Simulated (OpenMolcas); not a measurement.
## Multiconfigurational calculation for V³⁺

System: V³⁺, among 6 point charges of −1.5 e at 2.05 Å, trigonal antiprism (D3d), axial distortion 1.12, whose field is part of the energies.
Method: state-averaged CASSCF, active space 2 electrons in the shell 3d, basis ANO-RCC-VDZP, DKH2 scalar Hamiltonian, spin-orbit coupling by RASSI with atomic mean-field integrals (OpenMolcas).

**The input**
```
&GATEWAY
Coord
1

V 0.0 0.0 0.0
Basis=ANO-RCC-VDZP
Group=XYZ
NoMove
AngMom=0.0 0.0 0.0
AMFI
XField
3 Angstrom 0
0.000000 1.798216 0.984336 -1.500000
1.557301 -0.899108 0.984336 -1.500000
1.557301 0.899108 -0.984336 -1.500000
&SEWARD
&RASSCF
FileOrb=start.orb
Symmetry=1
Spin=3
nActEl=2 0 0
Inactive=3 6
Ras2=5 0
CIRoot=10 10 1
SDav=10
CIMx=300
Iter=120 100
PrWF=0.3
OrbListing=Nothing
MaxOrb=0
>>> COPY $Project.JobIph JOB001
&RASSCF
FileOrb=start.orb
Symmetry=1
Spin=1
nActEl=2 0 0
Inactive=3 6
Ras2=5 0
CIRoot=15 15 1
SDav=15
CIMx=300
Iter=120 100
PrWF=0.3
OrbListing=Nothing
MaxOrb=0
>>> COPY $Project.JobIph JOB002
&RASSI
NrOfJobIphs=2 10 15
1 2 3 4 5 6 7 8 9 10
1 2 3 4 5 6 7 8 9 10 11 12 13 14 15
IphNames
JOB001
JOB002
EJob
SpinOrbit
DIPRint=1.0
SOCoupling=1000.0
Subsets=2
Property=9
'ANGMOM' 1 'ANGMOM' 2 'ANGMOM' 3 'MLTPL  1' 1 'MLTPL  1' 2 'MLTPL  1' 3
'AMFI' 1 'AMFI' 2 'AMFI' 3
SOProperty=3
'ANGMOM' 1 'ANGMOM' 2 'ANGMOM' 3
```

The file start.orb holds starting orbitals from an earlier step. A driver script formed the levels outside the program, from RASSI's spin-orbit matrix and the active-space energies, averaged over the components of each term or state.

Run as:
```bash
OMP_NUM_THREADS=1 MOLCAS_MEM=1689 MOLCAS_PROJECT=a pymolcas a.inp > a.log  # once for each step of the input, in one work folder
```

**Log (extracts)**
```
--- SEWARD ---
Basis set label: V.ANO-RCC...5S4P2D1F.

      Electronic valence basis set:
      ------------------
      Associated Effective Charge  23.000000 au
      Associated Actual Charge     23.000000 au
      Nuclear Model: Point charge

      Shell  nPrim  nBasis  Cartesian Spherical Contaminant
         s      21       5        X
         p      15       4        X
         d      10       2                 X
         f       6       1                 X
                  Relativistic Douglas-Kroll-Hess integrals:
                    - DKH order of Hamiltonian: 2
                    - DKH order of Properties : 0
                  Atomic mean-field integrals
--- RASSCF ---
Wave function specifications:
      -----------------------------

      Number of closed shell electrons          18
      Number of electrons in active shells       2
      Max number of holes in RAS1 space          0
      Max nr of electrons in RAS3 space          0
      Number of inactive orbitals                9
      Number of active orbitals                  5
      Number of secondary orbitals              20
      Spin quantum number                      1.0
      State symmetry                             1
Orbital specifications:
      -----------------------

      Symmetry species                           1   2
                                                ag  au
      Frozen orbitals                            0   0
      Inactive orbitals                          3   6
      Active orbitals                            5   0
      RAS1 orbitals                              0   0
      RAS2 orbitals                              5   0
      RAS3 orbitals                              0   0
      Secondary orbitals                         7  13
      Deleted orbitals                           0   0
      Number of basis functions                 15  19
      Number of CSFs                            10
      Number of root(s) required                10
      Iter CI   SX   CI       RASSCF       Energy    max ROT     max BLB   max BLB  Level Ln srch  Step   QN
          iter iter root      energy       change     param      element    value   shift minimum  type update
 Nr of preliminary CI iterations:   1
        1   1    7    0  -953.16314500    0.00E+00  -1.86E-01*   4  10 2 -3.33E-01*  0.53   0.00    SX    NO
        2   1    7    0  -953.32281809   -1.60E-01* -2.87E-02    6  12 2  7.51E-02*  0.68   0.00    SX    NO
        3   1    7    0  -953.32806433   -5.25E-03* -1.16E-02    6  12 2  2.04E-02*  0.68   0.00    SX    NO
        4   1    6    0  -953.32869606   -6.32E-04* -4.07E-03    6  12 2  7.27E-03*  0.69   0.00    SX    NO
        5   1    6    0  -953.32877839   -8.23E-05*  2.34E-03    6  12 2  2.53E-03*  0.69   1.58    LS   YES
        6   1    5    0  -953.32879125   -1.29E-05*  1.26E-03    6   9 2 -3.55E-04*  0.69   1.01    QN   YES
        7   1    5    0  -953.32879193   -6.80E-07*  1.15E-03    6  10 1  1.35E-04*  0.69   1.91    LS   YES
        8   1    5    0  -953.32879213   -2.00E-07*  1.67E-04    6   9 2  1.13E-04*  0.69   1.00    QN   YES
        9   1    5    0  -953.32879215   -2.47E-08*  1.19E-04    6   9 2  4.69E-05   0.69   1.60    QN   YES
       10   1    4    0  -953.32879216   -4.68E-09  -3.07E-06    3   9 1 -2.45E-06   0.69   1.01    QN   YES
      Convergence after 10 iterations
       11   1    4    0  -953.32879216   -1.19E-11  -3.07E-06    3   9 1 -7.39E-07   0.69   1.01    QN   YES
      Natural orbitals and occupation numbers for root  1
      sym 1:   0.073487   0.926513   0.926513   0.073487  -0.000000
      Natural orbitals and occupation numbers for root  2
      sym 1:   0.926514  -0.000000   0.926514   0.073486   0.073486
      Natural orbitals and occupation numbers for root  3
      sym 1:   0.998382   0.998382  -0.000000   0.001618   0.001618
::    RASSCF root number  1 Total energy:   -953.36310678
::    RASSCF root number  2 Total energy:   -953.36310677
::    RASSCF root number  3 Total energy:   -953.36279554
::    RASSCF root number  4 Total energy:   -953.35049550
::    RASSCF root number  5 Total energy:   -953.35049549
::    RASSCF root number  6 Total energy:   -953.34308371
::    RASSCF root number  7 Total energy:   -953.33184698
::    RASSCF root number  8 Total energy:   -953.28187665
::    RASSCF root number  9 Total energy:   -953.28187665
::    RASSCF root number 10 Total energy:   -953.25923752
--- RASSCF ---
Wave function specifications:
      -----------------------------

      Number of closed shell electrons          18
      Number of electrons in active shells       2
      Max number of holes in RAS1 space          0
      Max nr of electrons in RAS3 space          0
      Number of inactive orbitals                9
      Number of active orbitals                  5
      Number of secondary orbitals              20
      Spin quantum number                      0.0
      State symmetry                             1
Orbital specifications:
      -----------------------

      Symmetry species                           1   2
                                                ag  au
      Frozen orbitals                            0   0
      Inactive orbitals                          3   6
      Active orbitals                            5   0
      RAS1 orbitals                              0   0
      RAS2 orbitals                              5   0
      RAS3 orbitals                              0   0
      Secondary orbitals                         7  13
      Deleted orbitals                           0   0
      Number of basis functions                 15  19
      Number of CSFs                            15
      Number of root(s) required                15
      Iter CI   SX   CI       RASSCF       Energy    max ROT     max BLB   max BLB  Level Ln srch  Step   QN
          iter iter root      energy       change     param      element    value   shift minimum  type update
 Nr of preliminary CI iterations:   1
        1   1    6    0  -953.25647924    0.00E+00  -1.16E-02    8  15 1 -6.71E-03*  0.69   0.00    SX    NO
        2   1    6    0  -953.25707452   -5.95E-04* -3.17E-03    5  11 2 -5.67E-03*  0.68   0.00    SX    NO
        3   1    6    0  -953.25714309   -6.86E-05* -1.22E-03    6  10 2 -2.04E-03*  0.68   0.00    SX    NO
        4   1    6    0  -953.25715349   -1.04E-05* -4.66E-04    6  10 2 -7.76E-04*  0.68   0.00    SX    NO
        5   1    5    0  -953.25715520   -1.71E-06* -3.35E-04    6  10 2 -2.98E-04*  0.68   1.72    LS   YES
        6   1    5    0  -953.25715556   -3.63E-07*  1.61E-04    4  12 2  5.80E-05   0.68   1.00    QN   YES
        7   1    5    0  -953.25715560   -3.33E-08*  1.99E-04    4  12 2  3.00E-05   0.68   2.24    LS   YES
        8   1    4    0  -953.25715561   -1.47E-08* -3.48E-05    4   9 2 -1.31E-05   0.68   1.00    QN   YES
        9   1    4    0  -953.25715561   -1.16E-09  -4.60E-05    4   9 2 -3.80E-06   0.68   2.18    QN   YES
      Convergence after  9 iterations
       10   1    4    0  -953.25715561   -5.25E-10  -4.60E-05    4   9 2  2.56E-06   0.68   2.18    QN   YES
      Natural orbitals and occupation numbers for root  1
      sym 1:   0.001226   0.001226   0.237342   1.522864   0.237343
      Natural orbitals and occupation numbers for root  2
      sym 1:   0.741845   0.000000   0.258213   0.258166   0.741776
      Natural orbitals and occupation numbers for root  3
      sym 1:   0.529816   0.185118   0.000538   0.858955   0.425572
::    RASSCF root number  1 Total energy:   -953.30079836
::    RASSCF root number  2 Total energy:   -953.29787056
::    RASSCF root number  3 Total energy:   -953.29787055
::    RASSCF root number  4 Total energy:   -953.29447897
::    RASSCF root number  5 Total energy:   -953.29447896
::    RASSCF root number  6 Total energy:   -953.26520109
::    RASSCF root number  7 Total energy:   -953.26520108
::    RASSCF root number  8 Total energy:   -953.26514166
::    RASSCF root number  9 Total energy:   -953.25627900
::    RASSCF root number 10 Total energy:   -953.25627899
::    RASSCF root number 11 Total energy:   -953.24744384
::    RASSCF root number 12 Total energy:   -953.24646924
::    RASSCF root number 13 Total energy:   -953.22983959
::    RASSCF root number 14 Total energy:   -953.22983959
::    RASSCF root number 15 Total energy:   -953.11014270
--- RASSI ---
SPIN-FREE ENERGIES:
  (Shifted by EMIN (a.u.) =       -953.3631067775)

 SF State       Relative EMIN(au)   Rel lowest level(eV)    D:o, cm**(-1)      L_eff

     1             0.0000000000        0.0000000000              0.0000         3.0
     2             0.0000000056        0.0000001518              0.0012         3.0
     3             0.0003112423        0.0084693351             68.3098         3.0
     4             0.0126112819        0.3431704628           2767.8564         3.0
     5             0.0126112906        0.3431707007           2767.8584         3.0
     6             0.0200230635        0.5448553149           4394.5545         3.0
     7             0.0312597973        0.8506224191           6860.7325         3.0
    11             0.0623084134        1.6954983033          13675.1161         2.7
    12             0.0652362200        1.7751679798          14317.6953         2.1
    13             0.0652362228        1.7751680567          14317.6960         2.1
    14             0.0686278050        1.8674577095          15062.0622         2.7
    15             0.0686278133        1.8674579354          15062.0640         2.7
     8             0.0812301258        2.2103843293          17827.9519         1.1
     9             0.0812301267        2.2103843527          17827.9521         1.1
    16             0.0979056922        2.6641496048          21487.8157         3.8
    17             0.0979056988        2.6641497853          21487.8171         3.8
    18             0.0979651197        2.6657667098          21500.8585         3.5
    10             0.1038692569        2.8264264685          22796.6669         1.1
    19             0.1068277822        2.9069320435          23445.9881         3.8
    20             0.1068277856        2.9069321349          23445.9889         3.8
    21             0.1156629369        3.1473488513          25385.0804         3.9
    22             0.1166375361        3.1738690453          25598.9802         4.0
    23             0.1332671918        3.6263850306          29248.7678         3.9
    24             0.1332671918        3.6263850306          29248.7678         3.9
    25             0.2529640773        6.8835032127          55519.1976         0.4
     Dipole printing threshold changed to   1.00000000E+00
Eigenvalues of complex Hamiltonian:
   -----------------------------------
  (Shifted by EMIN (a.u.) =       -953.3631067775)

 SO State       Relative EMIN(au)   Rel lowest level(eV)    D:o, cm**(-1)     J-value

     1            -0.0009959184        0.0000000000              0.0000         1.8
     2            -0.0008607311        0.0036786332             29.6702         2.1
     3            -0.0008607274        0.0036787364             29.6710         2.1
     4            -0.0004825085        0.0139705970            112.6805         2.6
     5            -0.0004825080        0.0139706092            112.6806         2.6
     6             0.0002855575        0.0348707353            281.2514         2.7
     7             0.0009730725        0.0535789714            432.1435         3.2
     8             0.0009730745        0.0535790270            432.1440         3.2
     9             0.0015522168        0.0693382913            559.2510         3.4
    10             0.0125549504        0.3687379252           2974.0719         2.9
    11             0.0125549531        0.3687379983           2974.0725         2.9
    12             0.0126700292        0.3718693800           2999.3288         3.0
    13             0.0126700350        0.3718695370           2999.3301         3.0
    14             0.0127222265        0.3732897390           3010.7848         2.7
    15             0.0127461580        0.3739409492           3016.0372         2.7
    16             0.0199627285        0.5703138366           4599.8913         1.7
    17             0.0199627284        0.5703138349           4599.8913         1.7
    18             0.0200838510        0.5736097469           4626.4746         1.9
    19             0.0313312776        0.8796678162           7094.9994         2.5
    20             0.0313966143        0.8814457185           7109.3392         2.3
    21             0.0313966143        0.8814457182           7109.3392         2.3
    22             0.0623078203        1.7225824848          13893.5647         2.7
    23             0.0651922713        1.8010723965          14526.6285         1.3
    24             0.0651922741        1.8010724717          14526.6292         1.3
    25             0.0685642808        1.8928294497          15266.6991         2.4
    26             0.0685642891        1.8928296731          15266.7009         2.4
    27             0.0807055492        2.2232101919          17931.3995         1.1
    28             0.0807399931        2.2241474588          17938.9591         1.1
    29             0.0812750287        2.2387065188          18056.3858         1.4
    30             0.0812750296        2.2387065431          18056.3860         1.4
    31             0.0818058577        2.2531511108          18172.8893         1.1
    32             0.0818058577        2.2531511114          18172.8893         1.1
    33             0.0979071508        2.6912896186          21706.7147         3.5
    34             0.0979208022        2.6916610920          21709.7108         3.5
    35             0.0979208089        2.6916612728          21709.7123         3.5
    36             0.1038728777        2.8536253154          23016.0404         1.4
    37             0.1038728776        2.8536253132          23016.0403         1.4
    38             0.1039778745        2.8564824261          23039.0845         1.7
    39             0.1068855413        2.9356040701          23677.2436         3.3
    40             0.1068855446        2.9356041595          23677.2443         3.3
    41             0.1156757107        3.1747967646          25606.4628         2.9
Weights of the five most important spin-orbit-free states for each spin-orbit state.

 SO State  Total energy (au)           Spin-free states, spin, and weights
 -------------------------------------------------------------------------------------------------------
    1        -0.000996       3 1.0  0.5019    1 1.0  0.2461    2 1.0  0.2461    4 1.0  0.0027    5 1.0  0.0027
    2        -0.000861       1 1.0  0.5880    3 1.0  0.3844    2 1.0  0.0189    5 1.0  0.0039    4 1.0  0.0026
    3        -0.000861       2 1.0  0.5880    3 1.0  0.3844    1 1.0  0.0189    4 1.0  0.0039    5 1.0  0.0026
    4        -0.000483       2 1.0  0.4988    1 1.0  0.4760    3 1.0  0.0172    4 1.0  0.0068    5 1.0  0.0009
    5        -0.000483       1 1.0  0.4988    2 1.0  0.4760    3 1.0  0.0172    5 1.0  0.0068    4 1.0  0.0009
    6         0.000286       2 1.0  0.4979    1 1.0  0.4979    5 1.0  0.0016    4 1.0  0.0016    6 1.0  0.0009
    7         0.000973       3 1.0  0.5948    1 1.0  0.4002    5 1.0  0.0027    4 1.0  0.0017    6 1.0  0.0005
    8         0.000973       3 1.0  0.5948    2 1.0  0.4002    4 1.0  0.0027    5 1.0  0.0017    6 1.0  0.0005
    9         0.001552       3 1.0  0.4955    2 1.0  0.2522    1 1.0  0.2522   21 0.0  0.0000   11 0.0  0.0000
   10         0.012555       4 1.0  0.6613    5 1.0  0.3306    2 1.0  0.0053    6 1.0  0.0012    7 1.0  0.0009
   11         0.012555       5 1.0  0.6612    4 1.0  0.3307    1 1.0  0.0053    6 1.0  0.0012    7 1.0  0.0009
   12         0.012670       4 1.0  0.8185    5 1.0  0.1640    2 1.0  0.0070    1 1.0  0.0050    6 1.0  0.0030
```

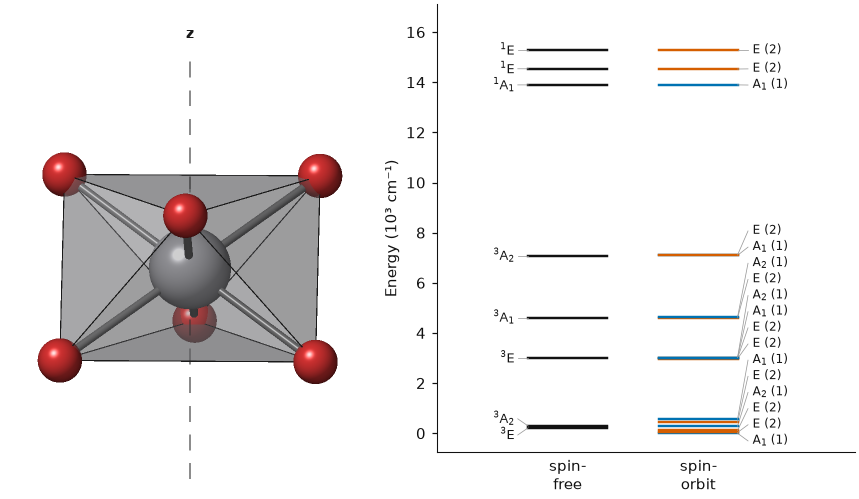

**Figure 1.** V³⁺ (3d²) among 6 point charges of −1.5 e at 2.05 Å, arranged as: trigonal antiprism (D3d), axial distortion 1.12, with its levels. Labels give the representation in O, Td, D4 or D3 as the site allows (double group for half-integer spin) where it could be assigned and, in brackets, the degeneracy; spin-free states, where drawn, share the zero of the spin-orbit levels. The ground level is A₁, non-degenerate, 100 % from states of spin multiplicity 3. The next level lies at 30 cm⁻¹ (E). The lowest spin-free state is ³E, from the free-ion F term; of the same spin there follow at 68 cm⁻¹ (³A₂), 2,770 cm⁻¹ (³E) and 4,390 cm⁻¹ (³A₁) above it.

**Key numbers**

- outcome: converged
- energy of the lowest spin-free term: −953.36311 hartree
- energy of the lowest spin-orbit level: −953.36410 hartree
- largest spread among components of a term: 0.0 cm⁻¹
- hardware: 1 thread of Arm Neoverse V1, 24 GiB of memory available, shared host
- wall time: 6 s

**Remarks**

Without dynamic correlation the splittings between terms come out too large, often by 20 to 50 %. Limits: point charges lack covalency, field too small at true ligand charges.
